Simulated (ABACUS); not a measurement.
## Run report: InP, band-structure run (part 1 of 2)

System: InP (P6₃mc, 4 atoms in the cell).
Method: Kohn-Sham DFT of a periodic cell, r2SCAN, SG15 ONCV 1.2 PBE, no spin polarisation (ABACUS 3.10.1).

The structure derives from a Materials Project entry.

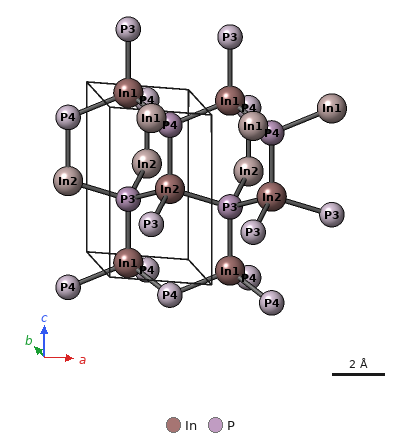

Fig. 1: The structure as given in the input (ball-and-stick view of the cell of the calculation, repeated 2 × 1 × 1, seen slightly off an axis; neighbours outside the cell are drawn fainter; atoms are numbered from 1 in the order of the input). An atom can appear more than once, as a periodic image.

Input file
```python
"""ABACUS run from a structure file: ASE reads it, the script writes STRU, KPT and INPUT."""
import re
import subprocess
from ase.io import read
from ase.units import Bohr

atoms = read("POSCAR")
atoms = atoms[(-atoms.numbers).argsort(kind="stable")]  # ABACUS lists atoms element by element
pseudo = {'In': 'In_ONCV_PBE-1.2.upf', 'P': 'P_ONCV_PBE-1.2.upf'}
orbital = {}
magmoms = None
kmesh = [4, 4, 3]
params = {
    'suffix': 'InP',
    'calculation': 'scf',
    'basis_type': 'pw',
    'pseudo_dir': './',
    'symmetry': 1,
    'dft_functional': 'MGGA_X_R2SCAN+MGGA_C_R2SCAN',
    'ecutwfc': 82,
    'pseudo_rcut': 7,
    'nspin': 1,
    'nbands': 28,
    'ks_solver': 'dav',
    'smearing_method': 'fd',
    'smearing_sigma': 0.00367493,
    'scf_thr': 1e-08,
    'scf_nmax': 100,
    'mixing_type': 'broyden',
    'mixing_beta': 0.7,
    'cal_force': 1,
    'cal_stress': 1,
    'mixing_tau': 1,
    'out_chg': 1,
    'kpar': 4,
}

symbols = atoms.get_chemical_symbols()
elements = list(dict.fromkeys(symbols))
lines = ["ATOMIC_SPECIES"] + [f"{e} {atoms.get_masses()[symbols.index(e)]:.4f} {pseudo[e]}" for e in elements]
if orbital:
    lines += ["", "NUMERICAL_ORBITAL"] + [orbital[e] for e in elements]
lines += ["", "LATTICE_CONSTANT", f"{1 / Bohr:.10f}", "", "LATTICE_VECTORS"]
lines += [" ".join(f"{x:.10f}" for x in v) for v in atoms.cell]
lines += ["", "ATOMIC_POSITIONS", "Direct"]
for e in elements:
    lines += ["", e, "0.0", str(symbols.count(e))]
    for i, p in enumerate(atoms.get_scaled_positions(wrap=False)):
        if symbols[i] == e:
            mag = "" if magmoms is None else " mag " + " ".join(str(x) for x in (magmoms[i] if isinstance(magmoms[i], list) else [magmoms[i]]))
            lines.append(" ".join(f"{x:.10f}" for x in p) + " 1 1 1" + mag)
open("STRU", "w").write("\n".join(lines) + "\n")
open("KPT", "w").write("K_POINTS\n0\nGamma\n%d %d %d 0 0 0\n" % tuple(kmesh))
open("INPUT", "w").write("INPUT_PARAMETERS\n" + "".join(f"{k:<20s}{v}\n" for k, v in params.items()))

done = subprocess.run(['mpirun', '-np', '4', 'abacus'])
if done.returncode:
    raise SystemExit(done.returncode)
log = open("OUT.InP/running_scf.log").read()
print("final energy (eV):", re.findall(r"FINAL_ETOT_IS (\S+)", log))
```

File POSCAR
```
InP
1.0
    4.1681106533      0.0000000000      0.0000000000
   -2.0840553266      3.6096897115      0.0000000000
    0.0000000000      0.0000000000      6.8399900700
In P
2 2
Direct
    0.3333333333      0.6666666667      0.0001962500
    0.6666666667      0.3333333333      0.5001962500
    0.3333333333      0.6666666667      0.3748047500
    0.6666666667      0.3333333333      0.8748047500
```

File INPUT
```
INPUT_PARAMETERS
suffix              InP
calculation         scf
basis_type          pw
pseudo_dir          ./
symmetry            1
dft_functional      MGGA_X_R2SCAN+MGGA_C_R2SCAN
ecutwfc             82
pseudo_rcut         7
nspin               1
nbands              28
ks_solver           dav
smearing_method     fd
smearing_sigma      0.00367493
scf_thr             1e-08
scf_nmax            100
mixing_type         broyden
mixing_beta         0.7
cal_force           1
cal_stress          1
mixing_tau          1
out_chg             1
kpar                4
```

File STRU
```
ATOMIC_SPECIES
In 114.8180 In_ONCV_PBE-1.2.upf
P 30.9738 P_ONCV_PBE-1.2.upf

LATTICE_CONSTANT
1.8897261258

LATTICE_VECTORS
4.1681106533 0.0000000000 0.0000000000
-2.0840553266 3.6096897115 0.0000000000
0.0000000000 0.0000000000 6.8399900700

ATOMIC_POSITIONS
Direct

In
0.0
2
0.3333333333 0.6666666667 0.0001962500 1 1 1
0.6666666667 0.3333333333 0.5001962500 1 1 1

P
0.0
2
0.3333333333 0.6666666667 0.3748047500 1 1 1
0.6666666667 0.3333333333 0.8748047500 1 1 1
```

File KPT
```
K_POINTS
0
Gamma
4 4 3 0 0 0
```

Hardware: 4 threads of AMD EPYC (Zen 3), 32 GiB of memory available, shared host.

Run as:
```bash
OMP_NUM_THREADS=1 python run_abacus.py > log
```

Log
```
ABACUS v3.10.1

               Atomic-orbital Based Ab-initio Computation at UStc

 ------------------------------------------------------------------------------------

 READING GENERAL INFORMATION
                           global_out_dir = OUT.InP/
                           global_in_card = INPUT
                               pseudo_dir = ./
                              orbital_dir =
                                    DSIZE = 4
                                    GSIZE = 1

 READING UNITCELL INFORMATION
                                    ntype = 2
                  lattice constant (Bohr) = 1.88973
              lattice constant (Angstrom) = 1

 READING ATOM TYPE 1
                               atom label = In
                      L=0, number of zeta = 1
                      L=1, number of zeta = 1
                      L=2, number of zeta = 1
             number of atom for this type = 2

 READING ATOM TYPE 2
                               atom label = P
                      L=0, number of zeta = 1
                      L=1, number of zeta = 1
                      L=2, number of zeta = 1
             number of atom for this type = 2

                        TOTAL ATOM NUMBER = 4
DIRECT COORDINATES
    atom                   x                   y                   z     mag                  vx                  vy                  vz
taud_In1            0.3333333333        0.6666666667        0.0001962500  0.0000        0.0000000000        0.0000000000        0.0000000000
taud_In2            0.6666666667        0.3333333333        0.5001962500  0.0000        0.0000000000        0.0000000000        0.0000000000
taud_P1            0.3333333333        0.6666666667        0.3748047500  0.0000        0.0000000000        0.0000000000        0.0000000000
taud_P2            0.6666666667        0.3333333333        0.8748047500  0.0000        0.0000000000        0.0000000000        0.0000000000

                          Volume (Bohr^3) = 694.482
                             Volume (A^3) = 102.912

 Lattice vectors: (Cartesian coordinate: in unit of a_0)
             +4.16811                  +0                  +0
             -2.08406            +3.60969                  +0
                   +0                  +0            +6.83999
 Reciprocal vectors: (Cartesian coordinate: in unit of 2 pi/a_0)
            +0.239917           +0.138516                  -0
                   -0           +0.277032                  -0
                   +0                  -0           +0.146199
 The esolver type has been set to : ksdft_pw

                PAO radial cut off (Bohr) = 7

 Read in pseudopotential file is In_ONCV_PBE-1.2.upf
                     pseudopotential type = NC
          exchange-correlation functional = PBE
                 nonlocal core correction = 0
                        valence electrons = 13
                                     lmax = 2
                           number of zeta = 0
                     number of projectors = 6
                           L of projector = 0
                           L of projector = 0
                           L of projector = 1
                           L of projector = 1
                           L of projector = 2
                           L of projector = 2
 XC functional updated to : MGGA_X_R2SCAN+MGGA_C_R2SCAN
          exchange-correlation functional = MGGA_X_R2SCAN+MGGA_C_R2SCAN
                PAO radial cut off (Bohr) = 7

 Read in pseudopotential file is P_ONCV_PBE-1.2.upf
                     pseudopotential type = NC
          exchange-correlation functional = PBE
                 nonlocal core correction = 0
                        valence electrons = 5
                                     lmax = 1
                           number of zeta = 0
                     number of projectors = 4
                           L of projector = 0
                           L of projector = 0
                           L of projector = 1
                           L of projector = 1
 XC functional updated to : MGGA_X_R2SCAN+MGGA_C_R2SCAN
          exchange-correlation functional = MGGA_X_R2SCAN+MGGA_C_R2SCAN
     initial pseudo atomic orbital number = 0

 SETUP THE ELECTRONS NUMBER
            electron number of element In = 13
      total electron number of element In = 26
             electron number of element P = 5
       total electron number of element P = 10
            AUTOSET number of electrons:  = 36
                           occupied bands = 18
                                   NBANDS = 28
                                   NLOCAL = 36

%%%%%%%%%%%%%%%%%%%%%%%%%%%%%%%%%%%%%%%%%%%%%%%%%%%%%%%%%%%%%%%%%%%%%%%%%%%%%%%%%%%%%%%%%%%%%%%%%%%%%%%%%%
 Warning: the number of valence electrons in pseudopotential > 3 for In: [Kr] 4d10 5s2 5p1
 Pseudopotentials with additional electrons can yield (more) accurate outcomes, but may be less efficient.
 If you're confident that your chosen pseudopotential is appropriate, you can safely ignore this warning.
%%%%%%%%%%%%%%%%%%%%%%%%%%%%%%%%%%%%%%%%%%%%%%%%%%%%%%%%%%%%%%%%%%%%%%%%%%%%%%%%%%%%%%%%%%%%%%%%%%%%%%%%%%

 SETUP THE PLANE WAVE BASIS
 energy cutoff for charge/potential (unit:Ry) = 328
            fft grid for charge/potential = [ 45, 45, 75 ]
                        fft grid division = [ 1, 1, 1 ]
        big fft grid for charge/potential = [ 45, 45, 75 ]
                                     nbxx = 151875
                                     nrxx = 151875

 SETUP PLANE WAVES FOR CHARGE/POTENTIAL
                    number of plane waves = 69663
                         number of sticks = 1393

 PARALLEL PW FOR CHARGE/POTENTIAL
     PROC   COLUMNS(POT)             PW
        1           1393          69663
 --------------- sum -------------------
        1           1393          69663
                            number of |g| = 3113
                                  max |g| = 29.6671
                                  min |g| = 0

----------- Double Check Mixing Parameters Begin ------------
mixing_type: broyden
mixing_beta: 0.7
mixing_gg0: 1
mixing_gg0_min: 0.1
mixing_ndim: 8
----------- Double Check Mixing Parameters End ------------

 LATTICE VECTORS: (CARTESIAN COORDINATE: IN UNIT OF A0)
             +4.16811                  +0                  +0
             -2.08406            +3.60969                  +0
                   +0                  +0            +6.83999
                       right hand lattice = 1
                                   NORM_A = 4.16811
                                   NORM_B = 4.16811
                                   NORM_C = 6.83999
                           ALPHA (DEGREE) = 90
                           BETA  (DEGREE) = 90
                           GAMMA (DEGREE) = 120

 The lattice vectors have been changed (STRU_SIMPLE.cif)

(for optimal symmetric configuration:)
                             BRAVAIS TYPE = 4
                     BRAVAIS LATTICE NAME = 04. Hexagonal cell
                                    ibrav = 4
                                    IBRAV = 4
                                  BRAVAIS = HEXAGONAL CELL
                       LATTICE CONSTANT A = 4.16811
                                C/A RATIO = 1.64103
Original cell was already a primitive cell.
                        ROTATION MATRICES = 24
              PURE POINT GROUP OPERATIONS = 6
                   SPACE GROUP OPERATIONS = 12
                                       C2 = 0
                                       C3 = 2
                                       C4 = 0
                                       C6 = 0
                                       S1 = 3
                                       S3 = 0
                                       S4 = 0
                                       S6 = 0
                              POINT GROUP = C_3v
                                       C2 = 1
                                       C3 = 2
                                       C4 = 0
                                       C6 = 2
                                       S1 = 6
                                       S3 = 0
                                       S4 = 0
                                       S6 = 0
               POINT GROUP IN SPACE GROUP = C_6v

 SETUP K-POINTS
                                    nspin = 1
                   Input type of k points = Monkhorst-Pack(Gamma)
                                   nkstot = 48
                       right hand lattice = 1
(for reciprocal lattice: )
                             BRAVAIS TYPE = 4
                     BRAVAIS LATTICE NAME = 04. Hexagonal cell
                                    ibrav = 4
                       right hand lattice = 1
(for k-lattice: )
                             BRAVAIS TYPE = 4
                     BRAVAIS LATTICE NAME = 04. Hexagonal cell
                                    ibrav = 4
                       right hand lattice = 1
                        ROTATION MATRICES = 24
                               nkstot_ibz = 8
K-POINTS REDUCTION ACCORDING TO SYMMETRY
     IBZ    DIRECT_X    DIRECT_Y    DIRECT_Z  WEIGHT  ibz2bz
       1  0.00000000  0.00000000  0.00000000  0.0208       0
       2 -0.25000000  0.25000000  0.00000000  0.1250       1
       3  0.50000000  0.50000000  0.00000000  0.0625       2
       4  0.50000000  0.25000000  0.00000000  0.1250       5
       5  0.00000000  0.00000000  0.33333333  0.0417      16
       6 -0.25000000  0.25000000  0.33333333  0.2500      17
       7  0.50000000  0.50000000  0.33333333  0.1250      18
       8  0.50000000  0.25000000  0.33333333  0.2500      21

                               nkstot now = 8
[... K-POINTS DIRECT COORDINATES: 8 rows ...]

           k-point number in this process = 2
       minimum distributed K point number = 2
[... stars of the k points ...]

[... K-POINTS CARTESIAN COORDINATES: 2 rows ...]

[... K-POINTS DIRECT COORDINATES: 2 rows ...]

 SETUP PLANE WAVES FOR WAVE FUNCTIONS
     energy cutoff for wavefunc (unit:Ry) = 82
              fft grid for wave functions = [ 45, 45, 75 ]
                    number of plane waves = 9429
                         number of sticks = 367
```
